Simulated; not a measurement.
**Elastic-constant calculation, with input and output: K (part 1 of 2)**

System: K (1 atom in the cell).
Method: DFT, revPBE, all-electron LAPW, no spin polarisation.

The structure derives from an entry of the Crystallography Open Database. Figures and captions count atoms from 1; the log counts them from 0 in places.

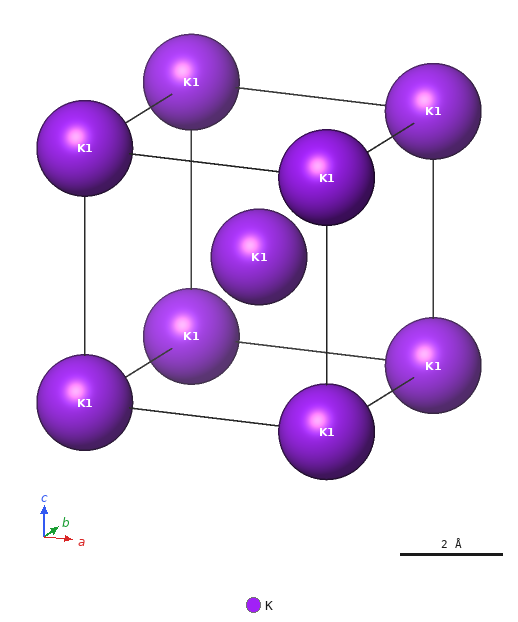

The structure (spheres-only view of the cell 2 times as large as that of the calculation, set on its symmetry axes, seen slightly off an axis; atoms are numbered from 1 in the order of the input).

Input
```yaml
crystal:
  lattice:
    - [-2.6125, 2.6125, 2.6125]
    - [2.6125, -2.6125, 2.6125]
    - [2.6125, 2.6125, -2.6125]
  atoms:
    - { symbol: K, position: [0.0, 0.0, 0.0] }
kpoints:
  mp_grid: { grid: [14, 14, 14] }
scf:
  occupations: { method: fermi_dirac, width: 0.001 }
  lower_state_search: standard
hamiltonian:
  xc: revpbe
  pseudopotentials: { kind: all_electron, lapw: { basis_error: 0.001 } }
elastic:
  mode: relaxed_ion
  stencil: four_point
  amplitude: 0.005
```

Launched with:
```bash
dft run input.yaml --threads 1 --pin off --max-ram 2048MiB --backend cpu --events-out ev --progress --plain --runs-dir out
```

Log
```
LAPW: plane waves up to 4.043 Å⁻¹, error target 1.0e-3 eV per atom; small_component_spin mean_spin; K in spheres of 2.195 Å, 9 of its electrons in bands, Dirac shells [] (how accurate: hamiltonian.pseudopotentials.lapw.basis_error, Limitations)
Engine: dft, aarch64-unknown-linux-gnu
Pseudopotentials: kind: all_electron
Pseudopotential: K, LAPW, valence charge 9, lapw/all_electron/scalar/gaussian/K, Koelling and Harmon's equation, gaussian nucleus
Functional definition: revPBE
  parameter kappa = 1.245
  parameter beta = 0.06672455060314922
  exchange = pbe_x(kappa = kappa, mu = beta*pi^2/3)
  correlation = pbe_c(beta = beta)
Crystal: 1 atoms, lattice volume = 71.323 Å³
Basis set: ecut = 62.28142384407806 eV, 79 PW (Γ), exchange–correlation at level 2
Bands: 9, of which v1, the nominal top of the filled ones, is band 5 counted from 1 (4 counted from 0)
Symmetry: 48 space group operations
Space group: Im-3m (ITA 229), of the structure as read, at distance tolerance 4.1e-5 Å
k-points: 104 of 2744
Non-local potential: K, projectors of the file, none
Initial density: superposition of atomic densities (chi_scale 0.1, normalization cell)
Initial wavefunctions: plane waves of lowest kinetic energy (no species holds an atomic orbital)
Functional: x = revpbe(κ = 1.245, μ = 0.2195149727645171), c = pbe(β = 0.06672455060314922)
iter 1 solved again at ethr=3.55e-5 eV; its pass at ethr=1.00e-1 eV (dr2=3.20e-3 eV) is discarded
SCF iter   1: F=—  HF=-16387.702945 eV  |F-HF|=—  |Δ(HF+E_count)|=         —  Δρ=1.46e-3  dr2=3.20e-3  ethr=3.55e-5  ⟨swp⟩=4.0  Hψ=7691  notcnv=0
preconditioner: auto → none  [insulator: Δε(μ)=0.006 eV  Ē_g=4.141 eV  σ=0.001 eV  W_gap=0.75  n_scr=12 (ndim 8)  ℏωp=4.4 eV  f_vac=0.000  D(μ)=6.72/eV (n_scr^D=78)  ε∞_Penn≈2.1]
SCF iter   2: F=—  HF=-16387.704019 eV  |F-HF|=—  |Δ(HF+E_count)|=   1.07e-3  Δρ=7.50e-4  dr2=8.41e-4  ethr=3.55e-5  ⟨swp⟩=2.0  Hψ=3604  notcnv=0
iter 3 solved again at ethr=1.45e-7 eV; its pass at ethr=9.35e-6 eV (dr2=1.31e-5 eV) is discarded
SCF iter   3: F=—  HF=-16387.704924 eV  |F-HF|=—  |Δ(HF+E_count)|=   9.05e-4  Δρ=9.31e-5  dr2=1.31e-5  ethr=1.45e-7  ⟨swp⟩=2.3  Hψ=5927  notcnv=0
SCF iter   4: F=—  HF=-16387.704937 eV  |F-HF|=—  |Δ(HF+E_count)|=   1.28e-5  Δρ=7.16e-6  dr2=7.69e-8  ethr=1.45e-7  ⟨swp⟩=2.0  Hψ=3592  notcnv=0
SCF iter   5: F=—  HF=-16387.704938 eV  |F-HF|=—  |Δ(HF+E_count)|=   6.78e-7  Δρ=1.06e-6  dr2=1.68e-9  ethr=8.54e-10  ⟨swp⟩=2.5  Hψ=3176  notcnv=0
SCF iter   6: F=—  HF=-16387.704938 eV  |F-HF|=—  |Δ(HF+E_count)|=   1.51e-8  Δρ=4.43e-8  dr2=1.67e-12  ethr=1.87e-11  ⟨swp⟩=2.5  Hψ=3176  notcnv=0
SCF iter   7: F=-16387.704938 eV  HF=-16387.704938 eV  |F-HF|=3.64e-12  |Δ(HF+E_count)|=  3.64e-12  Δρ=6.59e-9  dr2=5.71e-14  ethr=1.00e-12  ⟨swp⟩=2.0  Hψ=3124  notcnv=0
SCF 1 converged in 7 iterations: F = -16387.704938 eV  dr2 = 5.71e-14
Crystal: 1 atoms, lattice volume = 70.610 Å³
Basis set: ecut = 62.700124456321895 eV, 79 PW (Γ), exchange–correlation at level 2
Symmetry: 16 space group operations
k-points: 244 of 2744
Initial density: handed on by an earlier stage of this run
Initial wavefunctions: plane waves of lowest kinetic energy (no species holds an atomic orbital; no wavefunctions were taken with the density)
iter 1 solved again at ethr=3.56e-9 eV; its pass at ethr=1.00e-1 eV (dr2=3.21e-7 eV) is discarded
SCF iter   1: F=—  HF=-16387.703202 eV  |F-HF|=—  |Δ(HF+E_count)|=         —  Δρ=2.05e-5  dr2=3.79e-7  ethr=3.56e-9  ⟨swp⟩=8.7  Hψ=25063  notcnv=0
preconditioner: auto → none  [insulator: Δε(μ)=0.006 eV  Ē_g=4.145 eV  σ=0.001 eV  W_gap=0.61  n_scr=12 (ndim 8)  ℏωp=4.4 eV  f_vac=0.000  D(μ)=1.45/eV (n_scr^D=12)  ε∞_Penn≈2.1]
SCF iter   2: F=—  HF=-16387.703203 eV  |F-HF|=—  |Δ(HF+E_count)|=   7.62e-7  Δρ=1.11e-5  dr2=1.14e-7  ethr=3.56e-9  ⟨swp⟩=2.4  Hψ=7416  notcnv=0
iter 3 solved again at ethr=2.56e-12 eV; its pass at ethr=1.26e-9 eV (dr2=2.30e-10 eV) is discarded
SCF iter   3: F=—  HF=-16387.703203 eV  |F-HF|=—  |Δ(HF+E_count)|=   3.30e-7  Δρ=3.92e-7  dr2=2.33e-10  ethr=2.56e-12  ⟨swp⟩=2.4  Hψ=11815  notcnv=0
SCF iter   4: F=—  HF=-16387.703203 eV  |F-HF|=—  |Δ(HF+E_count)|=  2.47e-10  Δρ=1.03e-7  dr2=1.95e-11  ethr=2.56e-12  ⟨swp⟩=2.5  Hψ=7436  notcnv=0
SCF iter   5: F=—  HF=-16387.703203 eV  |F-HF|=—  |Δ(HF+E_count)|=  6.91e-11  Δρ=2.37e-8  dr2=1.08e-12  ethr=1.00e-12  ⟨swp⟩=2.0  Hψ=7312  notcnv=0
SCF iter   6: F=-16387.703203 eV  HF=-16387.703203 eV  |F-HF|=1.46e-11  |Δ(HF+E_count)|=  1.82e-11  Δρ=2.03e-9  dr2=8.37e-15  ethr=1.00e-12  ⟨swp⟩=2.0  Hψ=7312  notcnv=0
SCF 2 converged in 6 iterations: F = -16387.703203 eV  dr2 = 8.37e-15
Crystal: 1 atoms, lattice volume = 70.966 Å³
Basis set: ecut = 62.489897472236336 eV, 79 PW (Γ), exchange–correlation at level 2
iter 1 solved again at ethr=2.02e-9 eV; its pass at ethr=1.00e-1 eV (dr2=1.82e-7 eV) is discarded
SCF iter   1: F=—  HF=-16387.704063 eV  |F-HF|=—  |Δ(HF+E_count)|=         —  Δρ=1.42e-5  dr2=1.77e-7  ethr=2.02e-9  ⟨swp⟩=8.9  Hψ=25560  notcnv=0
preconditioner: auto → none  [insulator: Δε(μ)=0.006 eV  Ē_g=4.134 eV  σ=0.001 eV  W_gap=0.74  n_scr=12 (ndim 8)  ℏωp=4.4 eV  f_vac=0.000  D(μ)=2.98/eV (n_scr^D=18)  ε∞_Penn≈2.1]
SCF iter   2: F=—  HF=-16387.704063 eV  |F-HF|=—  |Δ(HF+E_count)|=   3.26e-7  Δρ=7.74e-6  dr2=5.31e-8  ethr=1.97e-9  ⟨swp⟩=2.4  Hψ=7423  notcnv=0
iter 3 solved again at ethr=1.58e-12 eV; its pass at ethr=5.89e-10 eV (dr2=1.42e-10 eV) is discarded
SCF iter   3: F=—  HF=-16387.704063 eV  |F-HF|=—  |Δ(HF+E_count)|=   1.53e-7  Δρ=3.23e-7  dr2=1.42e-10  ethr=1.58e-12  ⟨swp⟩=2.3  Hψ=11802  notcnv=0
SCF iter   4: F=—  HF=-16387.704063 eV  |F-HF|=—  |Δ(HF+E_count)|=  4.00e-11  Δρ=5.56e-8  dr2=5.60e-12  ethr=1.58e-12  ⟨swp⟩=2.5  Hψ=7461  notcnv=0
SCF iter   5: F=—  HF=-16387.704063 eV  |F-HF|=—  |Δ(HF+E_count)|=  1.82e-11  Δρ=1.71e-8  dr2=5.82e-13  ethr=1.00e-12  ⟨swp⟩=2.0  Hψ=7335  notcnv=0
SCF iter   6: F=-16387.704063 eV  HF=-16387.704063 eV  |F-HF|=3.64e-12  |Δ(HF+E_count)|=  1.09e-11  Δρ=1.97e-9  dr2=7.91e-15  ethr=1.00e-12  ⟨swp⟩=2.0  Hψ=7335  notcnv=0
SCF 3 converged in 6 iterations: F = -16387.704063 eV  dr2 = 7.91e-15
Crystal: 1 atoms, lattice volume = 71.679 Å³
Basis set: ecut = 62.07468029071334 eV, 79 PW (Γ), exchange–correlation at level 2
iter 1 solved again at ethr=1.63e-9 eV; its pass at ethr=1.00e-1 eV (dr2=1.47e-7 eV) is discarded
SCF iter   1: F=—  HF=-16387.705898 eV  |F-HF|=—  |Δ(HF+E_count)|=         —  Δρ=8.82e-6  dr2=6.03e-8  ethr=1.63e-9  ⟨swp⟩=8.9  Hψ=25651  notcnv=0
preconditioner: auto → Kerker (q_TF=auto, 1.931 Å⁻¹)  [metal: Δε(μ)=0.002 eV  Ē_g=4.118 eV  σ=0.001 eV  W_gap=0.44  n_scr=12 (ndim 8)  ℏωp=4.4 eV  f_vac=0.000  D(μ)=5.58/eV (n_scr^D=54)]
SCF iter   2: F=—  HF=-16387.705898 eV  |F-HF|=—  |Δ(HF+E_count)|=   1.09e-7  Δρ=5.97e-6  dr2=2.98e-8  ethr=6.70e-10  ⟨swp⟩=2.0  Hψ=7368  notcnv=0
iter 3 solved again at ethr=2.88e-11 eV; its pass at ethr=3.31e-10 eV (dr2=2.59e-9 eV) is discarded
SCF iter   3: F=—  HF=-16387.705898 eV  |F-HF|=—  |Δ(HF+E_count)|=   9.25e-8  Δρ=1.54e-6  dr2=2.59e-9  ethr=2.88e-11  ⟨swp⟩=2.0  Hψ=11768  notcnv=0
SCF iter   4: F=—  HF=-16387.705898 eV  |F-HF|=—  |Δ(HF+E_count)|=   5.33e-9  Δρ=4.01e-7  dr2=2.09e-10  ethr=2.87e-11  ⟨swp⟩=2.5  Hψ=7494  notcnv=0
SCF iter   5: F=—  HF=-16387.705898 eV  |F-HF|=—  |Δ(HF+E_count)|=  1.35e-10  Δρ=1.22e-7  dr2=2.02e-11  ethr=2.32e-12  ⟨swp⟩=2.5  Hψ=7494  notcnv=0
SCF iter   6: F=—  HF=-16387.705898 eV  |F-HF|=—  |Δ(HF+E_count)|=  5.09e-11  Δρ=4.89e-8  dr2=4.08e-12  ethr=1.00e-12  ⟨swp⟩=2.0  Hψ=7368  notcnv=0
SCF iter   7: F=—  HF=-16387.705898 eV  |F-HF|=—  |Δ(HF+E_count)|=  2.91e-11  Δρ=1.35e-8  dr2=3.05e-13  ethr=1.00e-12  ⟨swp⟩=2.0  Hψ=7368  notcnv=0
SCF iter   8: F=-16387.705898 eV  HF=-16387.705898 eV  |F-HF|=7.28e-12  |Δ(HF+E_count)|=  4.37e-11  Δρ=2.84e-9  dr2=9.99e-15  ethr=1.00e-12  ⟨swp⟩=2.0  Hψ=7368  notcnv=0
SCF 4 converged in 8 iterations: F = -16387.705898 eV  dr2 = 9.99e-15
Crystal: 1 atoms, lattice volume = 72.036 Å³
Basis set: ecut = 61.869643953953606 eV, 79 PW (Γ), exchange–correlation at level 2
iter 1 solved again at ethr=3.40e-9 eV; its pass at ethr=1.00e-1 eV (dr2=3.06e-7 eV) is discarded
SCF iter   1: F=—  HF=-16387.706821 eV  |F-HF|=—  |Δ(HF+E_count)|=         —  Δρ=1.45e-5  dr2=1.76e-7  ethr=3.40e-9  ⟨swp⟩=8.7  Hψ=25079  notcnv=0
preconditioner: auto → Kerker (q_TF=auto, 1.929 Å⁻¹)  [metal: Δε(μ)=0.002 eV  Ē_g=4.109 eV  σ=0.001 eV  W_gap=0.40  n_scr=12 (ndim 8)  ℏωp=4.4 eV  f_vac=0.000  D(μ)=6.00/eV (n_scr^D=78)]
SCF iter   2: F=—  HF=-16387.706821 eV  |F-HF|=—  |Δ(HF+E_count)|=   3.83e-7  Δρ=9.82e-6  dr2=9.00e-8  ethr=1.96e-9  ⟨swp⟩=2.0  Hψ=7377  notcnv=0
iter 3 solved again at ethr=9.74e-11 eV; its pass at ethr=1.00e-9 eV (dr2=8.77e-9 eV) is discarded
SCF iter   3: F=—  HF=-16387.706821 eV  |F-HF|=—  |Δ(HF+E_count)|=   2.69e-7  Δρ=2.44e-6  dr2=8.78e-9  ethr=9.74e-11  ⟨swp⟩=2.0  Hψ=11777  notcnv=0
SCF iter   4: F=—  HF=-16387.706821 eV  |F-HF|=—  |Δ(HF+E_count)|=   9.76e-9  Δρ=8.42e-7  dr2=1.38e-9  ethr=9.74e-11  ⟨swp⟩=2.5  Hψ=7503  notcnv=0
SCF iter   5: F=—  HF=-16387.706821 eV  |F-HF|=—  |Δ(HF+E_count)|=  2.15e-10  Δρ=3.50e-7  dr2=2.09e-10  ethr=1.53e-11  ⟨swp⟩=2.5  Hψ=7503  notcnv=0
SCF iter   6: F=—  HF=-16387.706821 eV  |F-HF|=—  |Δ(HF+E_count)|=  1.96e-10  Δρ=1.12e-7  dr2=2.27e-11  ethr=2.32e-12  ⟨swp⟩=2.5  Hψ=7503  notcnv=0
SCF iter   7: F=—  HF=-16387.706821 eV  |F-HF|=—  |Δ(HF+E_count)|=  1.09e-11  Δρ=2.88e-8  dr2=8.68e-13  ethr=1.00e-12  ⟨swp⟩=2.0  Hψ=7377  notcnv=0
SCF iter   8: F=-16387.706821 eV  HF=-16387.706821 eV  |F-HF|=3.64e-12  |Δ(HF+E_count)|=    0.00e0  Δρ=5.07e-9  dr2=2.92e-14  ethr=1.00e-12  ⟨swp⟩=2.0  Hψ=7377  notcnv=0
SCF 5 converged in 8 iterations: F = -16387.706821 eV  dr2 = 2.92e-14
Crystal: 1 atoms, lattice volume = 71.321 Å³
Basis set: ecut = 62.28246188943477 eV, 79 PW (Γ), exchange–correlation at level 2
Symmetry: 8 space group operations
k-points: 428 of 2744
iter 1 solved again at ethr=3.25e-9 eV; its pass at ethr=1.00e-1 eV (dr2=2.93e-7 eV) is discarded
SCF iter   1: F=—  HF=-16387.705059 eV  |F-HF|=—  |Δ(HF+E_count)|=         —  Δρ=1.51e-5  dr2=2.63e-7  ethr=3.25e-9  ⟨swp⟩=8.6  Hψ=44055  notcnv=0
preconditioner: auto → none  [insulator: Δε(μ)=0.008 eV  Ē_g=4.127 eV  σ=0.001 eV  W_gap=0.88  n_scr=12 (ndim 8)  ℏωp=4.4 eV  f_vac=0.000  D(μ)=0.69/eV (n_scr^D=0)  ε∞_Penn≈2.1]
SCF iter   2: F=—  HF=-16387.705059 eV  |F-HF|=—  |Δ(HF+E_count)|=   5.65e-7  Δρ=8.34e-6  dr2=8.35e-8  ethr=2.92e-9  ⟨swp⟩=2.4  Hψ=13070  notcnv=0
iter 3 solved again at ethr=7.82e-12 eV; its pass at ethr=9.28e-10 eV (dr2=7.04e-10 eV) is discarded
SCF iter   3: F=—  HF=-16387.705059 eV  |F-HF|=—  |Δ(HF+E_count)|=   2.70e-7  Δρ=5.80e-7  dr2=7.05e-10  ethr=7.82e-12  ⟨swp⟩=2.0  Hψ=20624  notcnv=0
SCF iter   4: F=—  HF=-16387.705059 eV  |F-HF|=—  |Δ(HF+E_count)|=  9.17e-10  Δρ=3.92e-8  dr2=3.16e-12  ethr=7.82e-12  ⟨swp⟩=2.5  Hψ=13100  notcnv=0
SCF iter   5: F=—  HF=-16387.705059 eV  |F-HF|=—  |Δ(HF+E_count)|=  8.73e-11  Δρ=4.49e-9  dr2=2.93e-14  ethr=1.00e-12  ⟨swp⟩=2.0  Hψ=12902  notcnv=0
SCF iter   6: F=-16387.705059 eV  HF=-16387.705059 eV  |F-HF|=1.46e-11  |Δ(HF+E_count)|=  5.46e-11  Δρ=1.19e-9  dr2=1.40e-15  ethr=1.00e-12  ⟨swp⟩=2.0  Hψ=12902  notcnv=0
SCF 6 converged in 6 iterations: F = -16387.705059 eV  dr2 = 1.40e-15
Crystal: 1 atoms, lattice volume = 71.322 Å³
Basis set: ecut = 62.28168335136235 eV, 79 PW (Γ), exchange–correlation at level 2
iter 1 solved again at ethr=1.05e-9 eV; its pass at ethr=1.00e-1 eV (dr2=9.46e-8 eV) is discarded
```

Run time: the run behind this took 71 s of wall time on one thread of Arm Neoverse V1, with a peak memory of 0.31 GiB. The host was shared with other jobs. The program was a development build.
